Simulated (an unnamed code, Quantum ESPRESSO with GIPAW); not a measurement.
# Geometry and NMR shieldings of RbHO, part 2 of 2

Aim: relax the atoms of RbHO and see how far that moves its NMR shieldings.

DFT, PBE, plane-wave PAW (pslibrary 1.0.0 recipes), relaxation.

So far. Step 2 (A first single point): At this level the gap is 3.33 eV on the k-mesh of the self-consistent run, which can miss the band edges.

## Step 3: Relaxation

The atoms that the input leaves free are moved downhill until their forces fall under the threshold; the cell stays fixed.

The input, relax.in:

```
&control
  calculation = 'relax'
  prefix = 'x'
  outdir = './tmp/'
  pseudo_dir = './'
  nstep = 50
  forc_conv_thr = 6.0d-04
  etot_conv_thr = 1.0d-05
/
&system
  ibrav = 0
  nat = 6
  ntyp = 3
  ecutwfc = 50
  ecutrho = 330
  nbnd = 16
/
&electrons
  conv_thr = 1.0d-08
  mixing_beta = 0.7
  electron_maxstep = 100
/
&ions
/
ATOMIC_SPECIES
  Rb 85.468 Rb.pbe-spn-kjpaw_psl.1.0.0-gipaw.UPF
  O 15.999 O.pbe-n-kjpaw_psl.1.0.0-gipaw.UPF
  H 1.008 H.pbe-kjpaw_psl.1.0.0-gipaw.UPF
CELL_PARAMETERS angstrom
  4.17235912 0.00000000 0.00000000
  0.00000000 4.15620205 0.00000000
  -1.45568187 0.00000000 5.77172594
ATOMIC_POSITIONS crystal
  Rb 0.82666324 0.75000000 0.71171869
  Rb 0.17333676 0.25000000 0.28828131
  O 0.67095847 0.75000000 0.23010741
  O 0.32904153 0.25000000 0.76989259
  H 0.52215110 0.75000000 0.07765031
  H 0.47784890 0.25000000 0.92234969
K_POINTS automatic
  4 3 3 0 0 0
```

On the command line:

```sh
$ mpirun -np 2 pw.x -nk 2 -in relax.in > relax.out
```

The log of the run:

```text
using ibrav=0 with symmetry is DISCOURAGED, use correct ibrav instead

     bravais-lattice index     =            0
     lattice parameter (alat)  =       7.8846  a.u.
     unit-cell volume          =     675.4305 (a.u.)^3
     number of atoms/cell      =            6
     number of atomic types    =            3
     number of electrons       =        32.00
     number of Kohn-Sham states=           16
     kinetic-energy cutoff     =      50.0000  Ry
     charge density cutoff     =     330.0000  Ry
     scf convergence threshold =      1.0E-08
     mixing beta               =       0.7000
     number of iterations used =            8  plain     mixing
     energy convergence thresh.=      1.0E-05
     force convergence thresh. =      6.0E-04
     Exchange-correlation= SLA-PW-PBX-PBC
                           (   1   4   3   4   0   0   0)
     nstep                     =           50

     celldm(1)=   7.884616  celldm(2)=   0.000000  celldm(3)=   0.000000
     celldm(4)=   0.000000  celldm(5)=   0.000000  celldm(6)=   0.000000

     crystal axes: (cart. coord. in units of alat)
               a(1) = (   1.000000   0.000000   0.000000 )
               a(2) = (   0.000000   0.996128   0.000000 )
               a(3) = (  -0.348887   0.000000   1.383324 )

     reciprocal axes: (cart. coord. in units 2 pi/alat)
               b(1) = (  1.000000 -0.000000  0.252209 )
               b(2) = (  0.000000  1.003887 -0.000000 )
               b(3) = (  0.000000  0.000000  0.722896 )

     PseudoPot. # 1 for Rb read from file:
     ./Rb.pbe-spn-kjpaw_psl.1.0.0-gipaw.UPF

     PseudoPot. # 2 for O  read from file:
     ./O.pbe-n-kjpaw_psl.1.0.0-gipaw.UPF

     PseudoPot. # 3 for H  read from file:
     ./H.pbe-kjpaw_psl.1.0.0-gipaw.UPF

     atomic species   valence    mass     pseudopotential
     Rb                9.00    85.46800     Rb( 1.00)
     O                 6.00    15.99900     O ( 1.00)
     H                 1.00     1.00800     H ( 1.00)

      4 Sym. Ops., with inversion, found ( 2 have fractional translation)

   Cartesian axes

     site n.     atom                  positions (alat units)
         1        Rb     tau(   1) = (   0.5783538   0.7470957   0.9845378  )
         2        Rb     tau(   2) = (   0.0727592   0.2490319   0.3987866  )
         3        O      tau(   3) = (   0.5906770   0.7470957   0.3183132  )
         4        O      tau(   4) = (   0.0604360   0.2490319   1.0650112  )
         5        H      tau(   5) = (   0.4950599   0.7470957   0.1074156  )
         6        H      tau(   6) = (   0.1560531   0.2490319   1.2759088  )

     number of k points=    14
                       cart. coord. in units 2pi/alat
        k(    1) = (   0.0000000   0.0000000   0.0000000), wk =   0.0555556
        k(    2) = (   0.0000000   0.0000000   0.2409654), wk =   0.1111111
        k(    3) = (   0.0000000   0.3346292   0.0000000), wk =   0.1111111
        k(    4) = (   0.0000000   0.3346292   0.2409654), wk =   0.2222222
        k(    5) = (   0.2500000   0.0000000   0.0630523), wk =   0.1111111
        k(    6) = (   0.2500000   0.0000000   0.3040177), wk =   0.1111111
        k(    7) = (   0.2500000   0.0000000  -0.1779131), wk =   0.1111111
        k(    8) = (   0.2500000   0.3346292   0.0630523), wk =   0.2222222
        k(    9) = (   0.2500000   0.3346292   0.3040177), wk =   0.2222222
        k(   10) = (   0.2500000   0.3346292  -0.1779131), wk =   0.2222222
        k(   11) = (  -0.5000000   0.0000000  -0.1261046), wk =   0.0555556
        k(   12) = (  -0.5000000   0.0000000   0.1148609), wk =   0.1111111
        k(   13) = (  -0.5000000   0.3346292  -0.1261046), wk =   0.1111111
        k(   14) = (  -0.5000000   0.3346292   0.1148609), wk =   0.2222222

     Dense  grid:    68343 G-vectors     FFT dimensions: (  45,  48,  72)

     Smooth grid:    32281 G-vectors     FFT dimensions: (  36,  36,  54)

     Check: negative core charge=   -0.000003

     Initial potential from superposition of free atoms

     starting charge      31.9543, renormalised to      32.0000
     Starting wfcs are   26 randomized atomic wfcs

     Self-consistent Calculation

     iteration #  1     ecut=    50.00 Ry     beta= 0.70
     Davidson diagonalization with overlap
     ethr =  1.00E-02,  avg # of iterations =  2.0

     total energy              =    -564.91896048 Ry
     estimated scf accuracy    <       1.48714862 Ry

     iteration #  2     ecut=    50.00 Ry     beta= 0.70
     Davidson diagonalization with overlap
     ethr =  4.65E-03,  avg # of iterations =  5.0

     total energy              =    -565.29628685 Ry
     estimated scf accuracy    <       2.79783582 Ry

     iteration #  3     ecut=    50.00 Ry     beta= 0.70
     Davidson diagonalization with overlap
     ethr =  4.65E-03,  avg # of iterations =  4.5

     total energy              =    -565.68943916 Ry
     estimated scf accuracy    <       0.05727876 Ry

     iteration #  4     ecut=    50.00 Ry     beta= 0.70
     Davidson diagonalization with overlap
     ethr =  1.79E-04,  avg # of iterations =  5.7

     total energy              =    -565.77148557 Ry
     estimated scf accuracy    <       0.04511236 Ry

     iteration #  5     ecut=    50.00 Ry     beta= 0.70
     Davidson diagonalization with overlap
[...]
Diagonalizing with lowered threshold

[...]
End of self-consistent calculation
     [one-electron energies left out]

!    total energy              =    -565.76564064 Ry
     total all-electron energy =    -12228.546696 Ry
[...]
The total energy is the sum of the following terms:
     one-electron contribution =     -47.29576117 Ry
     hartree contribution      =      39.42157003 Ry
     xc contribution           =     -55.25081838 Ry
     ewald contribution        =    -119.36374480 Ry
     one-center paw contrib.   =    -383.27688631 Ry

     convergence has been achieved in   9 iterations

     Forces acting on atoms (cartesian axes, Ry/au):

[...]
Total force =     0.001514     Total SCF correction =     0.000011
     Energy error            =      4.3E-06 Ry
     Gradient error          =      6.9E-04 Ry/Bohr

     number of scf cycles    =   6
     number of bfgs steps    =   4

     energy             old  =    -565.7656363668 Ry
     energy             new  =    -565.7656406399 Ry

     CASE: energy            _new < energy            _old

     new trust radius        =       0.0019983864 bohr
     new conv_thr            =            1.0E-10 Ry

ATOMIC_POSITIONS (crystal)
[...]
XML data file
     NEW-OLD atomic charge density approx. for the potential

     Check: negative core charge=   -0.000003

     Self-consistent Calculation

[...]
Threshold (ethr) on eigenvalues was too large:
     Diagonalizing with lowered threshold

[...]
End of self-consistent calculation
     [one-electron energies left out]

!    total energy              =    -565.76564658 Ry
     total all-electron energy =    -12228.546702 Ry
[...]
The total energy is the sum of the following terms:
     one-electron contribution =     -47.30021131 Ry
     hartree contribution      =      39.42400274 Ry
     xc contribution           =     -55.25101934 Ry
     ewald contribution        =    -119.36152154 Ry
     one-center paw contrib.   =    -383.27689713 Ry

     convergence has been achieved in   8 iterations

     Forces acting on atoms (cartesian axes, Ry/au):

[...]
Total force =     0.001400     Total SCF correction =     0.000010
     Energy error            =      5.9E-06 Ry
     Gradient error          =      6.5E-04 Ry/Bohr

     number of scf cycles    =   7
     number of bfgs steps    =   5

     energy             old  =    -565.7656406399 Ry
     energy             new  =    -565.7656465805 Ry

     CASE: energy            _new < energy            _old

     new trust radius        =       0.0029975796 bohr
     new conv_thr            =            1.0E-10 Ry

ATOMIC_POSITIONS (crystal)
[...]
XML data file
     NEW-OLD atomic charge density approx. for the potential

     Check: negative core charge=   -0.000003

     Self-consistent Calculation

[...]
Threshold (ethr) on eigenvalues was too large:
     Diagonalizing with lowered threshold

[...]
total energy              =    -565.76565451 Ry
[...]
iteration #  5     ecut=    50.00 Ry     beta= 0.70
     Davidson diagonalization with overlap
     ethr =  7.38E-11,  avg # of iterations =  5.1

     total energy              =    -565.76565452 Ry
     estimated scf accuracy    <       0.00000003 Ry

     iteration #  6     ecut=    50.00 Ry     beta= 0.70
     Davidson diagonalization with overlap
     ethr =  7.38E-11,  avg # of iterations =  1.7

     total energy              =    -565.76565451 Ry
     estimated scf accuracy    <          8.3E-09 Ry

     iteration #  7     ecut=    50.00 Ry     beta= 0.70
     Davidson diagonalization with overlap
     ethr =  2.60E-11,  avg # of iterations =  4.9

     total energy              =    -565.76565452 Ry
     estimated scf accuracy    <       0.00000002 Ry

     iteration #  8     ecut=    50.00 Ry     beta= 0.70
     Davidson diagonalization with overlap
     ethr =  2.60E-11,  avg # of iterations =  1.0

     total energy              =    -565.76565452 Ry
     estimated scf accuracy    <          8.6E-09 Ry

     iteration #  9     ecut=    50.00 Ry     beta= 0.70
     Davidson diagonalization with overlap
     ethr =  2.60E-11,  avg # of iterations =  3.6

     End of self-consistent calculation
     [one-electron energies left out]

!    total energy              =    -565.76565452 Ry
     total all-electron energy =    -12228.546710 Ry
     estimated scf accuracy    <          3.3E-11 Ry

     The total energy is the sum of the following terms:
     one-electron contribution =     -47.30685542 Ry
     hartree contribution      =      39.42753195 Ry
     xc contribution           =     -55.25128261 Ry
     ewald contribution        =    -119.35813702 Ry
     one-center paw contrib.   =    -383.27691141 Ry

     convergence has been achieved in   9 iterations

     Forces acting on atoms (cartesian axes, Ry/au):

[...]
atom    2 type  1   force =    -0.00012995    0.00000000   -0.00012857
     atom    3 type  2   force =     0.00045630    0.00000000    0.00036573
     atom    4 type  2   force =    -0.00045630    0.00000000   -0.00036573
     atom    5 type  3   force =     0.00021992   -0.00000000    0.00057243
     atom    6 type  3   force =    -0.00021992   -0.00000000   -0.00057243

     Total force =     0.001226     Total SCF correction =     0.000010
     Energy error            =      7.9E-06 Ry
     Gradient error          =      5.7E-04 Ry/Bohr

     bfgs converged in   8 scf cycles and   6 bfgs steps
     (criteria: energy <  1.0E-05 Ry, force <  6.0E-04 Ry/Bohr)

     End of BFGS Geometry Optimization

     Final energy             =    -565.7656545208 Ry

     File ./tmp/x.bfgs deleted, as requested
Begin final coordinates

ATOMIC_POSITIONS (crystal)
[...]
Rb               0.1728318687        0.2500000000        0.2881141685
O                0.6724543929        0.7500000000        0.2311534725
O                0.3275456071        0.2500000000        0.7688465275
H                0.5222385934        0.7500000000        0.0778190064
H                0.4777614066        0.2500000000        0.9221809936
End final coordinates

     XML data file, charge density, pseudopotentials, collected wavefunctions

   JOB DONE.
```

The steps of the relaxation:

| step | energy less that of the first step (eV) | largest force (eV/Å) |
| --- | --- | --- |
| 1 | 0.0000 | 0.3484 |
| 2 | 0.0000 | 0.3307 |
| 3 | -0.0021 | 0.0234 |
| 4 | -0.0022 | 0.0209 |
| 5 | -0.0022 | 0.0201 |
| 6 | -0.0023 | 0.0190 |
| 7 | -0.0024 | 0.0178 |
| 8 | -0.0025 | 0.0158 |

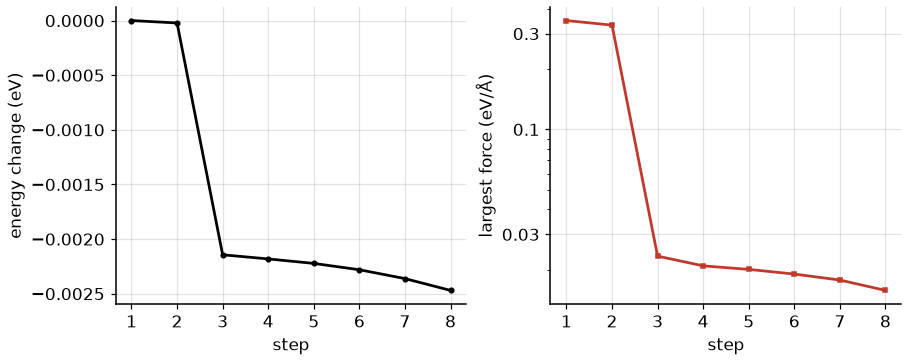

Energy and largest force along the relaxation.

Final coordinates:

```
Rb O H
1.0
     4.17236    0.00000    0.00000
     0.00000    4.15620    0.00000
    -1.45568    0.00000    5.77173
Rb O H
2 2 2
Cartesian
  2.4150 3.1172 4.1088
  0.3017 1.0391 1.6629
  2.4692 3.1172 1.3342
  0.2474 1.0391 4.4376
  2.0657 3.1172 0.4491
  0.6510 1.0391 5.3226
```

The relaxation ends 0.4 meV an atom lower, with a largest force of 0.016 eV/Å.

## Step 4: Shieldings on the relaxed structure

The current that a uniform magnetic field induces gives the shielding at each nucleus.

pw.x and gipaw.x (a patched development version of Quantum ESPRESSO), PBE, 55 Ry, mesh 4×4×3.

The input, nmr.in:

```
&inputgipaw
  job = 'nmr'
  prefix = 'x'
  tmp_dir = './tmp/'
  restart_mode = 'from_scratch'
  verbosity = 'low'
  q_gipaw = 0.01
  spline_ps = .true.
  conv_threshold = 1.0d-14
  use_nmr_macroscopic_shape = .true.
  pawproj(1) = .true.
  pawproj(2) = .true.
  pawproj(3) = .true.
/
```

On the command line:

```sh
$ mpirun -np 2 gipaw.x -in nmr.in > nmr.out
```

The log of the run:

```text
[banner, memory and clock lines left out]
[a note of our patched build left out]

     Parallelizing q-star over 1 images

     IMPORTANT: XC functional enforced from input :
     Exchange-correlation= PBE
                           (   1   4   3   4   0   0   0)
     Any further DFT definition will be discarded
     Please, verify this is what you really want

     Check: negative core charge=   -0.000003
[...]
projs nearly linearly dependent: l=0  n1,n2= 1, 2  s=  0.99581283
[...]
projs nearly linearly dependent: l=0  n1,n2= 1, 2  s=  0.99968852
[...]
alpha_pv=     50.0893 eV

     spline_ps is .false., expect some extrapolation errors

     q-space interpolation up to    66.00 Rydberg

     GIPAW job: nmr
     NMR macroscopic correction: yes
             0.6667          0.0000          0.0000
             0.0000          0.6667          0.0000
             0.0000          0.0000          0.6667
[...]
Computing the magnetic susceptibility     isolve=0    ethr=  0.1000E-13
     Starting from scratch
[...]
Atom  5  H   pos: (  0.495089  0.747096  0.107649)  para_lq sigma:           0.00
[...]
Atom  6  H   pos: (  0.156024  0.249032  1.275675)  para_lq sigma:           0.00
[...]
Total NMR chemical shifts in ppm: ---------------------------------------
     (adopting the Simpson convention for anisotropy and asymmetry)-----------

     Atom  1  Rb  pos: (  0.578800  0.747096  0.984769)  Total sigma:        3009.82
[...]
Rb      1    anisotropy:    -37.77    eta:    0.8958
[...]
Atom  2  Rb  pos: (  0.072313  0.249032  0.398555)  Total sigma:        3009.82
[...]
Atom  3  O   pos: (  0.591808  0.747096  0.319760)  Total sigma:         164.65
[...]
O       3    anisotropy:    -51.43    eta:    0.4892
[...]
Atom  4  O   pos: (  0.059305  0.249032  1.063564)  Total sigma:         164.65
[...]
Atom  5  H   pos: (  0.495089  0.747096  0.107649)  Total sigma:          32.84
[...]
H       5    anisotropy:      9.38    eta:    0.0685
[...]
Atom  6  H   pos: (  0.156024  0.249032  1.275675)  Total sigma:          32.84
[...]
```

Before and after, with the shape term (8.3 ppm in this log) taken off:

| site | atom no. | mean bond before (Å) | after (Å) | σ_iso before (ppm) | after (ppm) |
| --- | --- | --- | --- | --- | --- |
| Rb | 1 | 2.990 | 2.990 | 3003.0 | 3001.5 |
| O | 3 | 2.701 | 2.701 | 159.8 | 156.4 |
| H | 5 | 0.966 | 0.973 | 24.65 | 24.55 |

## Step 5: What came out

```
σ_iso of Rb : 3002 ppm
σ_iso of O  : 156.4 ppm
σ_iso of H  : 24.55 ppm
```

What this shows: The largest change of shielding is -3.4 ppm, on O. The largest move of an atom is 0.008 Å in the cell's frame. The scalar-relativistic files are used with non-relativistic response operators, which weighs most on the heavy atoms' own shieldings. Hydrogen's values are less sure: spans of ¹H carry errors of some ppm on PAW files, the bulk susceptibility matters on its narrow scale, and it is treated as a fixed classical nucleus at 0 K. In PBE checks against another PAW code, field gradients made this way came out 2 to 6 % larger on O (three silicas and corundum) and 10 % smaller on Al (corundum alone). This build of gipaw.x prints that it is not audited and that its numbers are no references by themselves. The session's other runs are not shown; 1 of its 18 runs failed.

[Banner, clock, file and message-heading lines were taken out of the pw.x and gipaw.x logs.]

[Logs are printed without paths, hosts, clocks, repeated set-up lines and the standing remarks that a program may print on its own settings, such as how far it seeks lower states.]

[Hosts, paths, dates, database ids (printed as entryN), source tags and the programs' standing remarks are cut or masked in the printed files.]

[This study's Quantum ESPRESSO runs used a patched development version (8.0dev).]
